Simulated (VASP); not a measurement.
# Structure of IrO₂

IrO₂, tetragonal, space group P4₂/mnm (No. 136), with a = 4.447 Å and c = 3.135 Å. The picture shows the structure after relaxing cell and atoms with LDA+U in VASP.

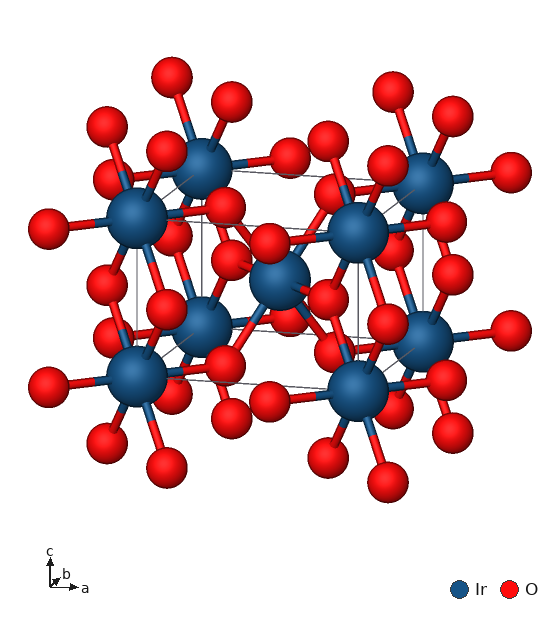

The frame is the conventional cell. Atoms beyond the cell are drawn where they complete the neighbours of those inside.

## Questions

1. How many O atoms surround each Ir, and how are they arranged?
2. And seen from O: to which atoms is it bound?
3. Which formula do these two numbers give?

## Answers

1. Six O, at the corners of a distorted octahedron, 1.94–1.98 Å away.
2. To three Ir.
3. Each Ir has 6 bonds to O and each O has 3 to Ir, so there are 6/3 = 2 O for each Ir: IrO₂.

The run (VASP, cell relaxation, LDA+U, IrO2, 6 atoms, k-mesh 8×8×10, cutoff 520 eV) took 3.7 min on 8 MPI ranks of AMD EPYC 7R43 (Zen 3), shared host.
